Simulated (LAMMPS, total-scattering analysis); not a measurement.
# 52SiO2-37Al2O3-6BeO-2CoO-2K2O (mol %): melt, cool and scatter

The run below follows 52SiO2-37Al2O3-6BeO-2CoO-2K2O (mol %) down in temperature and asks what total scattering would show at each stop.

Method: classical molecular dynamics (LAMMPS) with the Morse and Coulomb pair potential with partial charges (Pedone, Malavasi, Menziani, Cormack and Segre, J. Phys. Chem. B 110, 11780 (2006)). Composition: Si 14.3, Al 20.4, Be 1.7, Co 0.6, K 1.0, O 62.0 atom %; 1000 atoms.

## The run

The step of 2 fs has to resolve the fastest vibration, that of the lightest atoms and stiffest bonds. The random start is relaxed with capped moves and melted at fixed volume, so that it is forgotten as far as a few ps allow. The hottest part of the cooling also runs at fixed volume, because an open network can foam at zero pressure; below that the barostat finds the density. Long-range Coulomb forces go by PPPM, as in the potential's fit.

Contents of in.lmp:

```
# melt and quench of 52SiO2-37Al2O3-6BeO-2CoO-2K2O (mol %)
units metal
atom_style charge
boundary p p p
region box block 0 23.9704 0 23.9704 0 23.9704
create_box 6 box
mass 1 28.0850   # Si
mass 2 26.9815   # Al
mass 3 9.0122   # Be
mass 4 58.9332   # Co
mass 5 39.0983   # K
mass 6 15.9990   # O
create_atoms 1 random 143 2656 NULL overlap 1.5 maxtry 2000
create_atoms 2 random 204 2663 NULL overlap 1.5 maxtry 2000
create_atoms 3 random 17 2670 NULL overlap 1.5 maxtry 2000
create_atoms 4 random 6 2677 NULL overlap 1.5 maxtry 2000
create_atoms 5 random 10 2684 NULL overlap 1.5 maxtry 2000
create_atoms 6 random 620 2691 NULL overlap 1.5 maxtry 2000
pair_style hybrid/overlay pedone 5.5 coul/long 8.0
pair_coeff * * coul/long
pair_coeff 1 6 pedone 0.340554 2.006700 2.100000 1   # Si-O
pair_coeff 2 6 pedone 0.361581 1.900442 2.164818 0.9   # Al-O
pair_coeff 3 6 pedone 0.239919 2.527420 1.815405 1   # Be-O
pair_coeff 4 6 pedone 0.012958 2.361272 2.756282 3   # Co-O
pair_coeff 5 6 pedone 0.011612 2.062605 3.305308 5   # K-O
pair_coeff 6 6 pedone 0.042395 1.379316 3.618701 22   # O-O
set type 1 charge 2.4
set type 2 charge 1.8
set type 3 charge 1.2
set type 4 charge 1.2
set type 5 charge 0.6
set type 6 charge -1.2
kspace_style pppm 1.0e-4
neigh_modify delay 0 every 1 check yes
thermo_style custom step time temp pe press density
thermo_modify norm yes
timestep 0.002
thermo 100
minimize 1e-4 1e-4 200 2000
reset_timestep 0
velocity all create 4000 2657 mom yes dist gaussian
fix lim all nve/limit 0.05
fix lan all langevin 4000 4000 0.2 2658 zero yes
thermo 500
run 1000 post no
unfix lim
unfix lan
thermo 1333
fix md all nvt temp 4000 4000 0.2
run 4000 post no
unfix md
thermo 2250
fix md all nvt temp 4000 2200 0.2
run 4500 post no
unfix md
thermo 200
fix md all npt temp 2200 1800 0.2 iso 0 0 2
run 1000 post no
unfix md
thermo 1250
fix md all npt temp 1800 1800 0.2 iso 0 0 2
run 2500 post no
unfix md
print "== production at 1800 K"
dump d all custom 200 s0.traj id type xu yu zu
dump_modify d sort id format float %.3f
thermo 100
fix md all npt temp 1800 1800 0.2 iso 0 0 2
run 4000 post no
unfix md
undump d
[... 1 more blocks of the same form, at 900 K ...]
thermo 300
fix md all npt temp 900 300 0.2 iso 0 0 2
run 1500 post no
unfix md
thermo 1250
fix md all npt temp 300 300 0.2 iso 0 0 2
run 2500 post no
unfix md
print "== production at 300 K"
dump d all custom 200 s2.traj id type xu yu zu
dump_modify d sort id format float %.3f
thermo 100
fix md all npt temp 300 300 0.2 iso 0 0 2
run 4000 post no
unfix md
undump d
```

```console
$ lmp -in in.lmp -log none -nocite
```

```text
[a thinned log: between the lines shown up to 5 are left out unmarked, longer gaps are marked]
LAMMPS (22 Jul 2025 - Update 4)
Created orthogonal box = (0 0 0) to (23.9704 23.9704 23.9704)
Created 143 atoms
Created 204 atoms
Created 17 atoms
Created 6 atoms
Created 10 atoms
Created 620 atoms
PPPM initialization ...
  G vector (1/distance) = 0.3735787
  grid = 24 24 24
  estimated relative force accuracy = 8.5829885e-05
   Step          Time           Temp          PotEng         Press         Density
         0   0              0             -0.16323417     629546.95      2.4520079
  Stopping criterion = energy tolerance
[... 17 lines left out ...]
      5000   10             3987.6169     -14.242828     -5779.5789      2.4520079
[... 8 lines left out ...]
     10000   20             2039.1441     -14.677049      9042.3829      2.6758236
[... 8 lines left out ...]
     13000   26             1803.3622     -14.750513     -226.45387      2.7319292
== production at 1800 K (one thermo line in eight is kept)
[... 6 lines left out ...]
     17000   34             1770.004      -14.761217      2747.8302      2.7730354
[... 8 lines left out ...]
     19250   38.5           929.87362     -14.899826      3092.1671      2.8613999
[... 7 lines left out ...]
== production at 900 K (one thermo line in eight is kept)
   Step          Time           Temp          PotEng         Press         Density
[... 8 lines left out ...]
     25750   51.5           862.99639     -14.908585      1808.3019      2.8502738
[... 8 lines left out ...]
     27250   54.5           371.59734     -14.989932      3442.2698      2.8956339
     29750   59.5           301.6749      -14.995856     -632.57327      2.8894388
Loop time of 12.4145 s on 1 MPI rank(s) for 2500 steps with 1000 atoms
== production at 300 K (one thermo line in eight is kept)
   Step          Time           Temp          PotEng         Press         Density
     29750   59.5           301.6749      -14.995856     -632.38844      2.8894388
     30500   61             296.75438     -14.995518      3222.4073      2.893974
     31300   62.6           303.52551     -14.996836     -740.35344      2.8778155
     32100   64.2           300.53055     -14.997499     -7219.1929      2.8756949
     32900   65.8           305.78397     -14.996117      4158.7264      2.8920251
     33700   67.4           306.69198     -14.994932      3628.0993      2.8963246
Loop time of 19.9197 s on 1 MPI rank(s) for 4000 steps with 1000 atoms
```

Run time: 2.7 min on 1 thread of Arm Neoverse V2, on a shared host, peak memory 0.1 GiB.

## Analysis

The totals are in Faber–Ziman form. Below 4 Å⁻¹ the partials are summed on the cell's own reciprocal vectors (from 0.27 Å⁻¹) and folded with a Gaussian of σ = 0.07 Å⁻¹; above it they are transforms of g(r) out to 11.5 Å, tapered over the last 40 %. X-rays take neutral-atom form factors, neutrons coherent lengths (Si 4.15071, Al 3.449, Be 7.79, Co 2.49, K 3.67, O 5.8037 fm). G(r) = 4πrρ₀[g(r) − 1] carries the resolution of a Lorch-windowed transform up to 18 Å⁻¹. The patterns are simulated, not measured. The potential has fixed partial charges and no three-body term, so angles and changes of cation coordination with composition are its weak points, and some glasses come out too dense. Each stop is averaged over 20 or 21 frames.

| T (K) | state | density (g/cm³) | first clear X-ray maximum (Å⁻¹) | its height (X-ray) | first clear neutron maximum (Å⁻¹) | its height (neutron) | Be–O (Å) | O around Be | Si–O (Å) | O on one former (%) | held | D over the elements, rough (10⁻⁹ m²/s) |
| --- | --- | --- | --- | --- | --- | --- | --- | --- | --- | --- | --- | --- |
| 1800 | viscous | 2.756 | 1.93 | 1.16 | 1.91 | 0.84 | 1.51 | 3.28 | 1.59 | 3.9 | pressure | 0.17 to 1.2 |
| 900 | rigid | 2.864 | 1.92 | 1.31 | 1.90 | 0.92 | 1.50 | 3.29 | 1.59 | 3.4 | pressure | - |
| 300 | rigid | 2.888 | 1.93 | 1.35 | 1.91 | 0.95 | 1.51 | 3.26 | 1.60 | 3.7 | pressure | - |

X-ray S(Q):

```csv
Q (Å⁻¹),1800 K,900 K,300 K
0.8,0.12,0.04,0.05
1.1,0.14,0.10,0.09
1.4,0.41,0.36,0.35
1.7,0.86,0.80,0.78
2.0,1.11,1.23,1.29
2.3,0.98,0.94,0.94
2.6,0.67,0.64,0.66
2.9,0.64,0.72,0.64
3.2,0.69,0.63,0.63
3.5,0.74,0.77,0.74
3.8,0.87,0.85,0.76
4.1,1.09,1.06,1.04
4.4,1.35,1.40,1.41
4.7,1.47,1.55,1.61
5.0,1.29,1.34,1.38
5.3,1.03,1.02,1.01
5.6,0.87,0.83,0.82
5.9,0.84,0.81,0.78
6.2,0.87,0.86,0.85
6.5,0.91,0.91,0.90
6.8,0.90,0.90,0.89
7.1,0.91,0.89,0.88
7.4,0.97,0.95,0.94
7.7,1.04,1.05,1.05
8.0,1.09,1.11,1.13
8.3,1.11,1.13,1.15
8.6,1.09,1.11,1.12
8.9,1.05,1.06,1.07
```

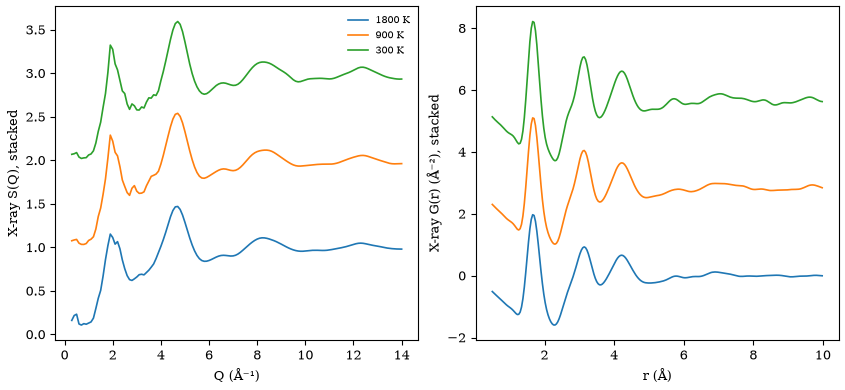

S(Q) and G(r) at each stop.

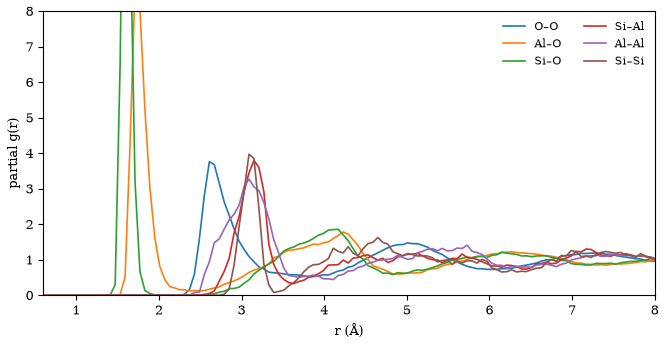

Partial pair functions at the last stop.

At 300 K the maxima of S(Q), Q in Å⁻¹ (height), are X-ray: 1.93 (1.35), 4.69 (1.61), 8.25 (1.15), 12.36 (1.09); neutron: 1.91 (0.95), 2.85 (1.41), 4.94 (1.52), 7.82 (1.17). Its shells:

| pair | first peak (Å) | g there | first minimum (Å) | g there | neighbours | X-ray weight (f = Z) | neutron weight |
| --- | --- | --- | --- | --- | --- | --- | --- |
| Be–O | 1.51 | 10.6 | 2.20 | 0.07 | 3.3 O per Be, 0.1 Be per O | 0.01 | 0.04 |
| Si–O | 1.60 | 16.1 | 2.04 | 0.00 | 4.0 O per Si, 0.9 Si per O | 0.20 | 0.17 |
| Al–O | 1.73 | 8.7 | 2.46 | 0.13 | 4.3 O per Al, 1.4 Al per O | 0.26 | 0.20 |
| Co–O | 2.06 | 4.4 | 2.58 | 0.27 | 4.2 O per Co, 0.0 Co per O | 0.02 | 0.00 |
| O–O | 2.63 | 3.8 | 3.84 | 0.54 | 11.6 | 0.24 | 0.50 |
| Al–Be | 2.76 | 3.6 | 3.30 | 0.21 | 0.2 Be per Al, 2.9 Al per Be | 0.00 | 0.01 |
| Be–K | 2.78 | 2.2 | 3.84 | 0.68 | 0.3 K per Be, 0.5 Be per K | 0.00 | 0.00 |
| Be–Co | 2.83 | 14.2 | 3.62 | 3.13 | no clear end of the shell | 0.00 | 0.00 |
| K–O | 2.83 | 1.9 | 3.44 | 0.79 | 7.2 O per K, 0.1 K per O | 0.02 | 0.01 |
| Si–Be | 2.89 | 4.8 | 3.34 | 0.31 | 0.2 Be per Si, 1.9 Si per Be | 0.00 | 0.01 |

Bonded neighbours (only these pairs count: cutoffs Si–O 2.04 Å, Al–O 2.46 Å, Be–O 2.2 Å, Co–O 2.58 Å, K–O 3.44 Å): Si: 4 100 %; Al: 4 70 %, 5 26 %, 6 3.2 %; Be: 3 75 %, 4 25 %; Co: 4 79 %, 5 21 %; K: 5 5.0 %, 6 25 %, 7 35 %, 8 18 %, 9 10 %, 10 7.5 %. For Co–O and K–O g doesn't fall to zero at the cutoff, so those shares hang on where it is put. Oxygen by network formers bound (Si, B, P, Ge and Al count): one 3.7 %, two 59 %, three or more 37 %. O–Si–O peak at 110°, O–Al–O peak at 104° and Al–O–Al peak at 118°. These counts come from 4 frames.

**Reading.** From 1800 to 300 K the sample goes from a slowly flowing liquid to rigid on the time of the run, and the density goes from 2.756 to 2.888 g/cm³. The first Be–O shell holds 3.3 O at 1.51 Å, and g falls to nearly zero behind it. The first Si–O shell holds 4.0 O at 1.60 Å, and g falls to nearly zero behind it. Anions around each cation, with the position of the first peak: K 7.2 (K–O 2.83 Å, to 3.44 Å, a soft count), Co 4.2 (Co–O 2.06 Å, to 2.58 Å), Al 4.3 (Al–O 1.73 Å, to 2.46 Å) and Si 4.0 (Si–O 1.60 Å, to 2.04 Å). The weights that differ most between the probes (X-ray, neutron): O–O 0.24 and 0.50, Si–Al 0.11 and 0.03 and Al–O 0.26 and 0.20. At 2.85 Å⁻¹ neutrons show a peak (1.41) where X-rays give 0.66: term by term, w(S − 1) with f = Z as a rough X-ray weight: O–O +1.36 against +0.66, Al–O -0.53 against -0.70 and Si–Al +0.04 against +0.14 (neutron against X-ray). The first neutron maximum, at 1.91 Å⁻¹, has Q r₁ = 3.2, far below the 7.7 of dense packing: it marks order on a period of 3.3 Å, between structural units. The quench is many orders of magnitude faster than melt spinning, so the glass is little relaxed.

[Logs are printed without paths, hosts, clocks, repeated set-up lines and the standing remarks that a program may print on its own settings, such as how far it seeks lower states.]
